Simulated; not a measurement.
**AlCN (triplet): correlated methods under varied settings at a displaced geometry (v2)**

What do other methods and options give for AlCN (triplet) at this geometry, and how long do they take?

Program: an electronic-structure code, Gaussian basis. Level of theory: the settings change from run to run. These are calculated values, not measurements.

27 further runs of the same task are left out: 12 for a known fault of the program, 4 that didn't finish, 11 set aside as unsound or not needed. Runs told in other sessions of the task aren't counted.

**1. The system**

The geometry is a PBE0/def2-TZVP stationary point (not a proven minimum) with its atoms shifted at random (size 0.100 Å).

3 atoms, charge 0, spin multiplicity 3.

Atoms are counted from 1 here; the program's logs count them from 0.

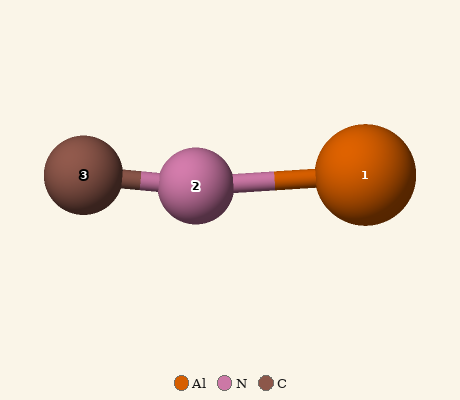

The geometry (aluminium orange, nitrogen pink, carbon brown); atoms are numbered from 1 in the order of the file.

**2. CCSD on ROHF/cc-pVDZ**

File in.yaml:

```yaml
crystal:
  periodic: [false, false, false]
  atoms:
    - {symbol: Al, position_ang: [0.084376, 0.005225, 1.582664]}
    - {symbol: N, position_ang: [-0.080498, 0.013599, -0.198342]}
    - {symbol: C, position_ang: [-0.003878, -0.018825, -1.384322]}
basis:
  gaussian: {orbitals: cc-pVDZ, point_charges: [{charge: -1.00, position_ang: [2.795, 0.397, -0.750]}]}
magnetization: {spin_polarized: false, initial_magnetization: 2}
correlation: {method: ccsd, electrons: valence}
output: {forces: true}
```

The run is started by

```bash
dft run in.yaml --threads 1 --pin off --events-out ev --progress --plain --max-ram 2393MiB
```

Standard output:

```text
Functional definition: HF
  name "HF"
  cite "Fock, Z. Phys. 61, 126 (1930) doi:10.1007/BF01340294"
  parent pbe
  exchange = exact_x
  correlation = 0
453 factors; integrals over basis functions are off by at most 9.9e-4 eV
mean field evaluation 1: about -9090.0522 eV, gradient 2.2e1 eV
mean field evaluation 2: about -9090.0561 eV, gradient 2.2e1 eV
mean field evaluation 4: about -9093.1877 eV, gradient 4.6e0 eV
mean field evaluation 8: about -9093.4940 eV, gradient 1.5e-1 eV
mean field evaluation 16: about -9093.4717 eV, gradient 1.3e0 eV
mean field evaluation 32: about -9093.4931 eV, gradient 1.2e-1 eV
mean field evaluation 64: about -9093.1988 eV, gradient 3.1e-2 eV
mean field evaluation 96: about -9090.7339 eV, gradient 3.2e-2 eV
mean field evaluation 128: about -9087.5414 eV, gradient 1.2e1 eV
mean field evaluation 160: about -9089.9772 eV, gradient 1.6e0 eV
mean field evaluation 192: about -9089.9974 eV, gradient 1.2e-1 eV
mean field evaluation 224: about -9091.0095 eV, gradient 6.0e-5 eV
mean field -9093.49419047 eV, -334.1797477081 hartree, gradient 3.2e-6 eV, S^2 2.000000; 8 other end points of the search recorded, 0 dependent functions left out
mean field evaluation 256: about -9093.4638 eV, gradient 1.8e0 eV
determinant -9093.49419047 eV, -334.1797477081 hartree, with singles and doubles -9101.57641658 eV, -334.4767640391 hartree
determinant -9093.19884679 eV, -334.1688940280 hartree, with singles and doubles -9101.28107354 eV, -334.4659103828 hartree
determinant -9091.00945300 eV, -334.0884352901 hartree, with singles and doubles -9099.74960593 eV, -334.4096299862 hartree
determinant -9090.73390532 eV, -334.0783090998 hartree, with singles and doubles -9099.44609560 eV, -334.3984761871 hartree
determinant -9090.62253589 eV, -334.0742163486 hartree, with singles and doubles -9100.39351658 eV, -334.4332932661 hartree
determinant -9093.49419047 eV, -334.1797477081 hartree, with singles and doubles -9101.57887597 eV, -334.4768544203 hartree
determinant -9093.19884679 eV, -334.1688940280 hartree, with singles and doubles -9101.28349900 eV, -334.4659995166 hartree
7 core orbitals not correlated: weight in the atoms' cores, before any rotation towards them, 1.000 or more for the frozen orbitals, at most 0.000 for the correlated occupied ones
reference -9093.49419047 eV, -334.1797477081 hartree; 7, 5 occupied and 32, 34 virtual orbitals, 453 factors
second order -7.69332805 eV of doubles, -0.00898601 eV of singles
cycle   1  -8.08468284 eV  change    2.7e-6 eV  update   3.9e-6
cycle   2  -8.08468193 eV  change    9.1e-7 eV  update   3.1e-6
cycle   3  -8.08468184 eV  change    8.9e-8 eV  update   2.6e-6
cycle   4  -8.08468334 eV  change   -1.5e-6 eV  update   2.1e-6
cycle   5  -8.08468427 eV  change   -9.4e-7 eV  update   1.9e-6
cycle   6  -8.08468275 eV  change    1.5e-6 eV  update   1.5e-6
cycle   7  -8.08468220 eV  change    5.5e-7 eV  update   7.4e-7
cycle   8  -8.08468247 eV  change   -2.6e-7 eV  update   3.6e-7
cycle   9  -8.08468263 eV  change   -1.7e-7 eV  update   1.5e-7
cycle  10  -8.08468270 eV  change   -6.9e-8 eV  update   9.2e-8
the calculation of the forces begins
Total energy: -9101.57887317 eV, -334.4768543173 hartree
Atom 0 at     0.084376     0.005225     1.582664 Å, force     0.631578     0.095713     0.400040 eV/Å
Atom 1 at    -0.080498     0.013599    -0.198342 Å, force    -0.445441    -0.062638     0.058662 eV/Å
Atom 2 at    -0.003878    -0.018825    -1.384322 Å, force     0.037400     0.004601    -0.877797 eV/Å
Dipole moment:     0.348899     0.047946     0.582068 e Å
```

Run time: 9.5 s. Hardware: 1 thread of Arm Neoverse V1, shared host.

From the report: correlation -8.0847 eV; T1 0.026; largest double amplitude 0.07.

**3. CCSDT(Q)/B on UHF/6-31G**

File in.yaml:

```yaml
crystal:
  periodic: [false, false, false]
  atoms:
    - {symbol: Al, position_ang: [0.084376, 0.005225, 1.582664]}
    - {symbol: N, position_ang: [-0.080498, 0.013599, -0.198342]}
    - {symbol: C, position_ang: [-0.003878, -0.018825, -1.384322]}
basis:
  gaussian: {orbitals: 6-31G}
magnetization: {spin_polarized: true, initial_magnetization: 2}
hamiltonian: {pseudopotentials: {relativity: none}}
correlation: {method: ccsdt_q_b, electrons: outside_noble_gas}
accuracy: high
```

The command is unchanged.

Standard output:

```text
Functional definition: HF
  name "HF"
  cite "Fock, Z. Phys. 61, 126 (1930) doi:10.1007/BF01340294"
  parent pbe
  exchange = exact_x
  correlation = 0
700 factors; integrals over basis functions are off by at most 3.3e-9 eV
mean field evaluation 1: about -9085.9230 eV, gradient 1.9e1 eV
mean field evaluation 2: about -9086.1459 eV, gradient 1.9e1 eV
mean field evaluation 4: about -9090.0492 eV, gradient 4.5e0 eV
mean field evaluation 8: about -9091.2281 eV, gradient 2.7e-1 eV
mean field evaluation 16: about -9091.2647 eV, gradient 1.4e-5 eV
mean field evaluation 32: about -9091.2643 eV, gradient 5.5e-2 eV
mean field evaluation 64: about -9089.2091 eV, gradient 6.1e-2 eV
mean field evaluation 96: about -9091.2671 eV, gradient 3.1e-2 eV
mean field evaluation 128: about -9091.2657 eV, gradient 3.9e-1 eV
mean field evaluation 160: about -9085.3285 eV, gradient 1.7e1 eV
mean field evaluation 192: about -9083.4763 eV, gradient 1.9e1 eV
mean field evaluation 224: about -9091.2609 eV, gradient 8.1e-3 eV
mean field evaluation 256: about -9089.2156 eV, gradient 2.2e-2 eV
mean field evaluation 288: about -9087.5620 eV, gradient 2.3e-3 eV
mean field evaluation 320: about -9087.0215 eV, gradient 2.9e-1 eV
mean field evaluation 352: about -9085.3973 eV, gradient 2.0e1 eV
mean field evaluation 384: about -9087.4664 eV, gradient 1.3e0 eV
mean field evaluation 416: about -9087.0569 eV, gradient 9.2e-4 eV
mean field evaluation 448: about -9091.2609 eV, gradient 9.7e-3 eV
mean field evaluation 480: about -9087.1935 eV, gradient 1.6e1 eV
mean field evaluation 512: about -9089.1600 eV, gradient 4.0e-1 eV
mean field evaluation 544: about -9087.4264 eV, gradient 1.7e-3 eV
mean field evaluation 576: about -9085.2822 eV, gradient 1.6e0 eV
mean field evaluation 608: about -9084.7807 eV, gradient 3.4e-3 eV
mean field evaluation 640: about -9085.5283 eV, gradient 4.9e-1 eV
mean field evaluation 672: about -9085.7048 eV, gradient 2.0e0 eV
mean field evaluation 704: about -9083.7021 eV, gradient 2.5e-2 eV
mean field evaluation 736: about -9090.9823 eV, gradient 1.0e0 eV
mean field evaluation 768: about -9089.0576 eV, gradient 1.1e0 eV
mean field evaluation 800: about -9089.2099 eV, gradient 4.6e-1 eV
mean field evaluation 832: about -9087.5620 eV, gradient 1.7e-2 eV
mean field evaluation 864: about -9087.2583 eV, gradient 2.8e0 eV
mean field evaluation 896: about -9088.8600 eV, gradient 8.9e-1 eV
mean field -9091.26469578 eV, -334.0978152894 hartree, gradient 3.2e-8 eV, S^2 2.009551; 12 other end points of the search recorded, 0 dependent functions left out
determinant -9091.26469578 eV, -334.0978152894 hartree, with singles and doubles -9096.76768252 eV, -334.3000463222 hartree
determinant -9091.26088452 eV, -334.0976752281 hartree, with singles and doubles -9096.76321054 eV, -334.2998819797 hartree
determinant -9089.21582864 eV, -334.0225208108 hartree, with singles and doubles -9094.84674527 eV, -334.2294531801 hartree
determinant -9089.20917466 eV, -334.0222762817 hartree, with singles and doubles -9094.83341934 eV, -334.2289634611 hartree
determinant -9088.85904407 eV, -334.0094092198 hartree, with singles and doubles -9095.46434950 eV, -334.2521497170 hartree
determinant -9091.26469578 eV, -334.0978152894 hartree, with singles and doubles -9096.76869904 eV, -334.3000836785 hartree
determinant -9091.26088452 eV, -334.0976752281 hartree, with singles and doubles -9096.76417324 eV, -334.2999173582 hartree
7 core orbitals not correlated: weight in the atoms' cores, before any rotation towards them, 1.000 or more for the frozen orbitals, at most 0.000 for the correlated occupied ones
reference -9091.26469578 eV, -334.0978152894 hartree; 7, 5 occupied and 17, 19 virtual orbitals, 700 factors
second order -5.31359964 eV of doubles, -0.00000000 eV of singles
cycle   1  -5.13219700 eV  change    1.8e-1 eV  update   1.1e-1
cycle   2  -5.51657643 eV  change   -3.8e-1 eV  update   5.7e-2
cycle   3  -5.76575748 eV  change   -2.5e-1 eV  update   2.6e-2
cycle   4  -5.76829975 eV  change   -2.5e-3 eV  update   1.1e-2
cycle   5  -5.76821393 eV  change    8.6e-5 eV  update   7.9e-3
cycle   6  -5.77425349 eV  change   -6.0e-3 eV  update   4.8e-3
cycle   7  -5.77710738 eV  change   -2.9e-3 eV  update   3.5e-3
cycle   8  -5.77612531 eV  change    9.8e-4 eV  update   2.1e-3
cycle   9  -5.77725137 eV  change   -1.1e-3 eV  update   1.3e-3
cycle  10  -5.77766068 eV  change   -4.1e-4 eV  update   7.0e-4
cycle  11  -5.77806984 eV  change   -4.1e-4 eV  update   4.0e-4
cycle  12  -5.77823509 eV  change   -1.7e-4 eV  update   2.4e-4
cycle  13  -5.77823907 eV  change   -4.0e-6 eV  update   1.3e-4
cycle  14  -5.77824968 eV  change   -1.1e-5 eV  update   5.8e-5
cycle  15  -5.77825070 eV  change   -1.0e-6 eV  update   2.9e-5
cycle  16  -5.77827265 eV  change   -2.2e-5 eV  update   1.7e-5
cycle  17  -5.77828234 eV  change   -9.7e-6 eV  update   9.9e-6
cycle  18  -5.77828388 eV  change   -1.5e-6 eV  update   5.1e-6
cycle  19  -5.77828550 eV  change   -1.6e-6 eV  update   3.1e-6
cycle  20  -5.77828504 eV  change    4.6e-7 eV  update   1.9e-6
cycle  21  -5.77828464 eV  change    4.0e-7 eV  update   1.2e-6
cycle  22  -5.77828433 eV  change    3.1e-7 eV  update   7.6e-7
cycle  23  -5.77828439 eV  change   -5.3e-8 eV  update   5.6e-7
cycle  24  -5.77828457 eV  change   -1.8e-7 eV  update   3.3e-7
cycle  25  -5.77828475 eV  change   -1.9e-7 eV  update   1.8e-7
cycle  26  -5.77828494 eV  change   -1.8e-7 eV  update   1.0e-7
cycle  27  -5.77828498 eV  change   -4.2e-8 eV  update   6.4e-8
cycle  28  -5.77828502 eV  change   -3.7e-8 eV  update   4.1e-8
cycle  29  -5.77828505 eV  change   -3.6e-8 eV  update   3.3e-8
cycle  30  -5.77828507 eV  change   -2.1e-8 eV  update   1.8e-8
cycle  31  -5.77828508 eV  change   -5.6e-9 eV  update   1.2e-8
cycle  32  -5.77828508 eV  change   -3.7e-9 eV  update   6.7e-9
cycle  33  -5.77828508 eV  change   -2.1e-9 eV  update   4.7e-9
cycle  34  -5.77828508 eV  change  -3.9e-10 eV  update   3.0e-9
cycle  35  -5.77828509 eV  change   -2.4e-9 eV  update   1.8e-9
cycle  36  -5.77828509 eV  change   4.5e-10 eV  update   1.0e-9
perturbative correction -0.01925162 eV, -0.0007074839 hartree
Total energy: -9097.06223248 eV, -334.3108708335 hartree
```

It took 16 s on 1 thread of Arm Neoverse V1, shared host.

From the report: ⟨S²⟩ of the determinant 2.010 (pure triplet: 2.00); correlation -5.7975 eV; T1 0.028; largest double amplitude 0.07.

(Part 1 of 2 ends here.)
